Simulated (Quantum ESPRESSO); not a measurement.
# Simulated XPS, UPS and emission spectra of TlBr, part 4 of 17

What would valence photoemission of TlBr look like, and what sets its shape?

Quantum ESPRESSO 7.5; DFT, PBE, plane waves, ultrasoft GBRV pseudopotentials, scalar-relativistic (the session's first sound run).

So far. Step 2 (The base run: self-consistent run): At this level the gap is 1.86 eV on the k-mesh of the self-consistent run, which can miss the band edges.

## (5) The base run: bands

The bands are solved at chosen points on the fixed potential.

Input file bands.in:

```
&control
  calculation = 'bands'
  prefix = 'pes'
  outdir = './tmp'
  pseudo_dir = './pp'
  verbosity = 'high'
/
&system
  ibrav = 0
  nat = 2
  ntyp = 2
  ecutwfc = 40.0
  ecutrho = 200.0
  occupations = 'smearing'
  nbnd = 18
  smearing = 'fd'
  degauss = 0.00147
/
&electrons
  conv_thr = 1.2e-08
  mixing_beta = 0.5
  electron_maxstep = 120
  diago_full_acc = .true.
/
ATOMIC_SPECIES
Tl 204.3800 tl_pbe_v1.2.uspp.F.UPF
Br 79.9040 br_pbe_v1.4.uspp.F.UPF
CELL_PARAMETERS angstrom
 3.980000000 0.000000000 0.000000000
 0.000000000 3.980000000 0.000000000
 0.000000000 0.000000000 3.980000000
ATOMIC_POSITIONS crystal
Tl 0.000000000 0.000000000 0.000000000
Br 0.500000000 0.500000000 0.500000000
K_POINTS crystal
92
 0.00000000 0.00000000 0.00000000 1
 0.00000000 0.03333333 0.00000000 1
 0.00000000 0.06666667 0.00000000 1
 0.00000000 0.10000000 0.00000000 1
 0.00000000 0.13333333 0.00000000 1
 0.00000000 0.16666667 0.00000000 1
 ! [... 84 more points ...]
 0.50000000 0.50000000 0.03333333 1
 0.50000000 0.50000000 0.00000000 1
```

The run is started by

```bash
> OMP_NUM_THREADS=1 mpirun -n 4 pw.x -nk 4 -in bands.in > bands.out
```

Log:

```text
[banner, memory and clock lines left out]
Program PWSCF v.7.5 starts

          URL

     Atomic positions and unit cell read from directory:
     ./tmp/pes.save/

     Message from routine setup:
     using ibrav=0 with symmetry is DISCOURAGED, use correct ibrav instead

     G-vector sticks info

     bravais-lattice index     =            0
     lattice parameter (alat)  =       7.5211  a.u.
     unit-cell volume          =     425.4473 (a.u.)^3
     number of atoms/cell      =            2
     number of atomic types    =            2
     number of electrons       =        20.00
     number of Kohn-Sham states=           18
     kinetic-energy cutoff     =      40.0000  Ry
     charge density cutoff     =     200.0000  Ry
     Exchange-correlation=  SLA  PW   PBX  PBC
                           (   1   4   3   4   0   0   0)

     celldm(1)=   7.521110  celldm(2)=   0.000000  celldm(3)=   0.000000
     celldm(4)=   0.000000  celldm(5)=   0.000000  celldm(6)=   0.000000

     crystal axes: (cart. coord. in units of alat)
               a(1) = (   1.000000   0.000000   0.000000 )
               a(2) = (   0.000000   1.000000   0.000000 )
               a(3) = (   0.000000   0.000000   1.000000 )

     reciprocal axes: (cart. coord. in units 2 pi/alat)
               b(1) = (  1.000000  0.000000  0.000000 )
               b(2) = (  0.000000  1.000000  0.000000 )
               b(3) = (  0.000000  0.000000  1.000000 )

     PseudoPot. # 1 for Tl read from file:
     ./pp/tl_pbe_v1.2.uspp.F.UPF
     Pseudo is Ultrasoft + core correction, Zval = 13.0
     Generated by new atomic code, or converted to UPF format
     Using radial grid of  899 points,  6 beta functions with:
                l(1) =   0
                l(2) =   0
                l(3) =   1
                l(4) =   1
                l(5) =   2
                l(6) =   2
     Q(r) pseudized with  6 coefficients,  rinner =    1.100   1.100   1.100
                                                       1.100   1.100

     PseudoPot. # 2 for Br read from file:
     ./pp/br_pbe_v1.4.uspp.F.UPF
     Pseudo is Ultrasoft + core correction, Zval =  7.0
     Generated by new atomic code, or converted to UPF format
     Using radial grid of  879 points,  6 beta functions with:
                l(1) =   0
                l(2) =   0
                l(3) =   1
                l(4) =   1
                l(5) =   2
                l(6) =   2
     Q(r) pseudized with  8 coefficients,  rinner =    1.100   1.100   1.100
                                                       1.100   1.100

     atomic species   valence    mass     pseudopotential
     Tl               13.00   204.38000     Tl( 1.00)
     Br                7.00    79.90400     Br( 1.00)

     48 Sym. Ops., with inversion, found

                                    s                        frac. trans.

      isym =  1     identity

 cryst.   s( 1) = (     1          0          0      )
                  (     0          1          0      )
                  (     0          0          1      )

 cart.    s( 1) = (  1.0000000  0.0000000  0.0000000 )
                  (  0.0000000  1.0000000  0.0000000 )
                  (  0.0000000  0.0000000  1.0000000 )

      isym =  2     180 deg rotation - cart. axis [0,0,1]

 cryst.   s( 2) = (    -1          0          0      )
                  (     0         -1          0      )
                  (     0          0          1      )

 cart.    s( 2) = ( -1.0000000  0.0000000  0.0000000 )
                  (  0.0000000 -1.0000000  0.0000000 )
                  (  0.0000000  0.0000000  1.0000000 )

      isym =  3     180 deg rotation - cart. axis [0,1,0]

 cryst.   s( 3) = (    -1          0          0      )
                  (     0          1          0      )
                  (     0          0         -1      )

 cart.    s( 3) = ( -1.0000000  0.0000000  0.0000000 )
                  (  0.0000000  1.0000000  0.0000000 )
                  (  0.0000000  0.0000000 -1.0000000 )

      isym =  4     180 deg rotation - cart. axis [1,0,0]

 cryst.   s( 4) = (     1          0          0      )
                  (     0         -1          0      )
                  (     0          0         -1      )

 cart.    s( 4) = (  1.0000000  0.0000000  0.0000000 )
                  (  0.0000000 -1.0000000  0.0000000 )
                  (  0.0000000  0.0000000 -1.0000000 )

      isym =  5     180 deg rotation - cart. axis [1,1,0]

 cryst.   s( 5) = (     0          1          0      )
[...]
cart.    s( 5) = (  0.0000000  1.0000000  0.0000000 )
[...]
isym =  6     180 deg rotation - cart. axis [1,-1,0]

 cryst.   s( 6) = (     0         -1          0      )
[...]
cart.    s( 6) = (  0.0000000 -1.0000000  0.0000000 )
[...]
isym =  7      90 deg rotation - cart. axis [0,0,-1]

 cryst.   s( 7) = (     0         -1          0      )
[...]
cart.    s( 7) = (  0.0000000  1.0000000  0.0000000 )
[...]
isym =  8      90 deg rotation - cart. axis [0,0,1]

 cryst.   s( 8) = (     0          1          0      )
[...]
cart.    s( 8) = (  0.0000000 -1.0000000  0.0000000 )
[...]
isym =  9     180 deg rotation - cart. axis [1,0,1]

 cryst.   s( 9) = (     0          0          1      )
[...]
cart.    s( 9) = (  0.0000000  0.0000000  1.0000000 )
[...]
isym = 10     180 deg rotation - cart. axis [-1,0,1]

 cryst.   s(10) = (     0          0         -1      )
[...]
cart.    s(10) = (  0.0000000  0.0000000 -1.0000000 )
[...]
isym = 11      90 deg rotation - cart. axis [0,1,0]

 cryst.   s(11) = (     0          0         -1      )
[...]
cart.    s(11) = (  0.0000000  0.0000000  1.0000000 )
[...]
isym = 12      90 deg rotation - cart. axis [0,-1,0]

 cryst.   s(12) = (     0          0          1      )
[...]
cart.    s(12) = (  0.0000000  0.0000000 -1.0000000 )
[...]
isym = 13     180 deg rotation - cart. axis [0,1,1]

 cryst.   s(13) = (    -1          0          0      )
[...]
cart.    s(13) = ( -1.0000000  0.0000000  0.0000000 )
[...]
isym = 14     180 deg rotation - cart. axis [0,1,-1]

 cryst.   s(14) = (    -1          0          0      )
[...]
cart.    s(14) = ( -1.0000000  0.0000000  0.0000000 )
[...]
isym = 15      90 deg rotation - cart. axis [-1,0,0]

 cryst.   s(15) = (     1          0          0      )
[...]
k(    8) = (   0.0000000   0.2333333   0.0000000), wk =   0.0217391
        k(    9) = (   0.0000000   0.2666667   0.0000000), wk =   0.0217391
        k(   10) = (   0.0000000   0.3000000   0.0000000), wk =   0.0217391
        k(   11) = (   0.0000000   0.3333333   0.0000000), wk =   0.0217391
        k(   12) = (   0.0000000   0.3666667   0.0000000), wk =   0.0217391
        k(   13) = (   0.0000000   0.4000000   0.0000000), wk =   0.0217391
        k(   14) = (   0.0000000   0.4333333   0.0000000), wk =   0.0217391
        k(   15) = (   0.0000000   0.4666667   0.0000000), wk =   0.0217391
        k(   16) = (   0.0000000   0.5000000   0.0000000), wk =   0.0217391
[...]
cryst. coord.
[...]
k(   85) = (   0.5000000   0.5000000   0.2333333), wk =   0.0217391
        k(   86) = (   0.5000000   0.5000000   0.2000000), wk =   0.0217391
        k(   87) = (   0.5000000   0.5000000   0.1666667), wk =   0.0217391
        k(   88) = (   0.5000000   0.5000000   0.1333333), wk =   0.0217391
        k(   89) = (   0.5000000   0.5000000   0.1000000), wk =   0.0217391
        k(   90) = (   0.5000000   0.5000000   0.0666667), wk =   0.0217391
        k(   91) = (   0.5000000   0.5000000   0.0333333), wk =   0.0217391
        k(   92) = (   0.5000000   0.5000000   0.0000000), wk =   0.0217391

     Dense  grid:    20341 G-vectors     FFT dimensions: (  36,  36,  36)

     Smooth grid:    14531 G-vectors     FFT dimensions: (  32,  32,  32)

     Dynamical RAM for                 wfc:       0.50 MB

     Dynamical RAM for     wfc (w. buffer):       0.50 MB

     Dynamical RAM for           str. fact:       0.62 MB

     Dynamical RAM for           local pot:       0.00 MB

     Dynamical RAM for          nlocal pot:       1.00 MB

     Dynamical RAM for                qrad:       2.27 MB

     Dynamical RAM for          rho,v,vnew:       2.00 MB

     Dynamical RAM for           G-vectors:       1.27 MB

     Dynamical RAM for          h,s,v(r/c):       0.06 MB

     Dynamical RAM for          <psi|beta>:       0.01 MB

     Dynamical RAM for                 psi:       1.00 MB

     Dynamical RAM for                hpsi:       1.00 MB

     Dynamical RAM for                spsi:       1.00 MB

     Dynamical RAM for      wfcinit/wfcrot:       1.01 MB

     Dynamical RAM for           addusdens:      14.74 MB

     Check: negative core charge=   -0.000005

     The potential is recalculated from file :
     ./tmp/pes.save/charge-density

     negative rho (up, down):  5.197E-02 0.000E+00
     Starting wfcs are   13 randomized atomic wfcs +    5 random wfcs

     Band Structure Calculation
     Davidson diagonalization with overlap

     Computing kpt #:     1  of    23 on this pool

     Computing kpt #:     2  of    23 on this pool

     Computing kpt #:     3  of    23 on this pool

     Computing kpt #:     4  of    23 on this pool

     Computing kpt #:     5  of    23 on this pool

     Computing kpt #:     6  of    23 on this pool

     Computing kpt #:     7  of    23 on this pool

     Computing kpt #:     8  of    23 on this pool

     Computing kpt #:     9  of    23 on this pool

     Computing kpt #:    10  of    23 on this pool

     Computing kpt #:    11  of    23 on this pool

     Computing kpt #:    12  of    23 on this pool

     Computing kpt #:    13  of    23 on this pool

     Computing kpt #:    14  of    23 on this pool

     Computing kpt #:    15  of    23 on this pool

     Computing kpt #:    16  of    23 on this pool

     Computing kpt #:    17  of    23 on this pool

     Computing kpt #:    18  of    23 on this pool

     Computing kpt #:    19  of    23 on this pool

     Computing kpt #:    20  of    23 on this pool

     Computing kpt #:    21  of    23 on this pool

     Computing kpt #:    22  of    23 on this pool

     Computing kpt #:    23  of    23 on this pool

     ethr =  6.00E-11,  avg # of iterations = 64.9

     End of band structure calculation

          k = 0.0000 0.0000 0.0000 (  1839 PWs)   bands (ev):

    -8.4459  -4.8154  -4.8154  -4.6388  -4.6388  -4.6388   0.6365   3.9872
     3.9872   3.9872  12.3180  12.3180  12.5171  12.5171  12.5171  16.4457
    18.7659  18.7659

          k = 0.0000 0.0333 0.0000 (  1831 PWs)   bands (ev):

    -8.4434  -4.8153  -4.8138  -4.6392  -4.6392  -4.6386   0.6265   3.9921
     3.9921   3.9929  12.1060  12.3249  12.5008  12.5008  12.6897  16.5232
    18.7327  18.7327

          k = 0.0000 0.0667 0.0000 (  1827 PWs)   bands (ev):

    -8.4363  -4.8150  -4.8097  -4.6411  -4.6411  -4.6382   0.5967   4.0067
     4.0067   4.0105  11.7676  12.3457  12.4525  12.4525  12.9244  16.7390
    18.6531  18.6531

          k = 0.0000 0.1000 0.0000 (  1819 PWs)   bands (ev):

    -8.4246  -4.8142  -4.8027  -4.6442  -4.6442  -4.6378   0.5487   4.0305
     4.0305   4.0408  11.3749  12.3744  12.3744  12.3801  13.1821  17.0540
    18.5643  18.5643

          k = 0.0000 0.1333 0.0000 (  1823 PWs)   bands (ev):

    -8.4088  -4.8136  -4.7937  -4.6484  -4.6484  -4.6374   0.4847   4.0627
     4.0627   4.0851  10.9463  12.2701  12.2701  12.4279  13.4775  17.4254
    18.4942  18.4942

          k = 0.0000 0.1667 0.0000 (  1815 PWs)   bands (ev):

    -8.3896  -4.8126  -4.7826  -4.6534  -4.6534  -4.6369   0.4078   4.1022
     4.1022   4.1450  10.4983  12.1445  12.1445  12.4886  13.8181  17.8175
    18.4111  18.4578

          k = 0.0000 0.2000 0.0000 (  1823 PWs)   bands (ev):

    -8.3676  -4.8116  -4.7702  -4.6594  -4.6594  -4.6365   0.3217   4.1477
     4.1477   4.2214  10.0438  12.0032  12.0032  12.5616  14.2058  17.9884
    18.2032  18.4617

          k = 0.0000 0.2333 0.0000 (  1815 PWs)   bands (ev):

    -8.3438  -4.8105  -4.7566  -4.6654  -4.6654  -4.6359   0.2302   4.1974
     4.1974   4.3153   9.5930  11.8529  11.8529  12.6457  14.6386  17.5900
    18.5080  18.5080

          k = 0.0000 0.2667 0.0000 (  1815 PWs)   bands (ev):

[...]
18.5961  18.5961

          k = 0.0000 0.3000 0.0000 (  1823 PWs)   bands (ev):

[...]
18.7241  18.7241

          k = 0.0000 0.3333 0.0000 (  1815 PWs)   bands (ev):

[...]
18.8414  18.8895

          k = 0.0000 0.3667 0.0000 (  1815 PWs)   bands (ev):

[...]
18.8506  19.0898

          k = 0.0000 0.4000 0.0000 (  1819 PWs)   bands (ev):

[...]
18.8582  19.3223

          k = 0.0000 0.4333 0.0000 (  1824 PWs)   bands (ev):

[...]
18.8640  19.5845

          k = 0.0000 0.4667 0.0000 (  1820 PWs)   bands (ev):

[...]
k = 0.0000 0.5000 0.0000 (  1840 PWs)   bands (ev):

[...]
18.6041  19.9615

          k = 0.1667 0.5000 0.1667 (  1810 PWs)   bands (ev):

[...]
17.8874  19.7889

          k = 0.1333 0.5000 0.1333 (  1814 PWs)   bands (ev):

[...]
17.2250  19.6880

          k = 0.1000 0.5000 0.1000 (  1810 PWs)   bands (ev):

[...]
17.5379  19.6153

          k = 0.0667 0.5000 0.0667 (  1822 PWs)   bands (ev):

[...]
4.4261   5.1190   7.4825  10.7522  11.2713  13.4786  16.1673  17.8496
    18.0773  19.5530

          k = 0.0333 0.5000 0.0333 (  1820 PWs)   bands (ev):

    -8.2070  -4.8029  -4.6994  -4.6965  -4.6862  -4.6339  -0.2286   4.4224
     4.4723   5.2429   7.2404  10.9746  11.1134  13.3500  15.8506  18.4059
    18.5710  19.6388

          k = 0.0000 0.5000 0.0000 (  1840 PWs)   bands (ev):

    -8.2094  -4.8054  -4.6990  -4.6990  -4.6880  -4.6330  -0.2477   4.4881
     4.4881   5.2868   7.1498  11.0560  11.0560  13.3065  15.7377  18.5039
    18.8689  19.8715

          k = 0.5000 0.5000 0.5000 (  1856 PWs)   bands (ev):

    -7.9087  -4.7739  -4.7739  -4.7739  -4.5840  -4.5840   2.5296   3.3729
     3.3729   3.3729   7.4341   7.4341   7.4341  18.1188  18.1188  18.1188
    21.5670  22.1348

          k = 0.5000 0.5000 0.4667 (  1856 PWs)   bands (ev):

    -7.9109  -4.7729  -4.7729  -4.7723  -4.5857  -4.5840   2.5133   3.3576
[... further rows ...]
```

It took 13 s on 4 MPI ranks of Arm Neoverse V1, shared host.

Numbers from this step:

- gap on the path: 1.863 eV
- least direct gap on the path: 1.863 eV
- valence top on path: 3.00e-4 eV

Electronic bands along the path, in eV, zero at the valence-band maximum; v1 is the highest filled band, c1 the lowest empty one:

```tsv
point	v4	v3	v2	v1	c1	c2	c3
Γ	-4.65	-1.30	-1.30	-1.30	7.03	7.03	7.23
X	-5.53	-0.80	-0.80	0.00	1.86	5.77	5.77
M	-3.75	-2.92	-2.92	-0.72	4.88	4.88	7.39
Γ	-4.65	-1.30	-1.30	-1.30	7.03	7.03	7.23
R	-2.76	-1.91	-1.91	-1.91	2.15	2.15	2.15
X	-5.53	-0.80	-0.80	0.00	1.86	5.77	5.77
jump to R	-2.76	-1.91	-1.91	-1.91	2.15	2.15	2.15
M	-3.75	-2.92	-2.92	-0.72	4.88	4.88	7.39
```

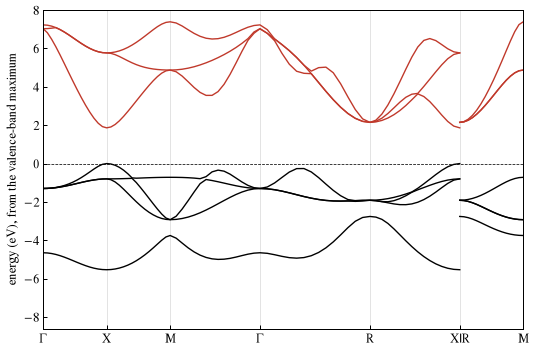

Electronic bands along the path; lines of filled and empty bands in two colours.

At this level the gap is 1.86 eV on the path.

On this path the gap is direct, 1.86 eV, with the valence top at X and the conduction bottom at X.

(Part 4 of 17 ends here.)

[Logs are printed without paths, hosts, clocks, repeated set-up lines and the standing remarks that a program may print on its own settings, such as how far it seeks lower states.]

[Hosts, paths, dates, database ids (printed as entryN), source tags and the programs' standing remarks are cut or masked in the printed files.]

[Maps of the electrostatic potential energy from the unnamed code leave out the sawtooth potential of an applied field or a dipole correction, so their vacuum need not be flat; work functions include it.]

[Peak lists hold at most the 14 tallest peaks of each spectrum; further lines can be left out.]
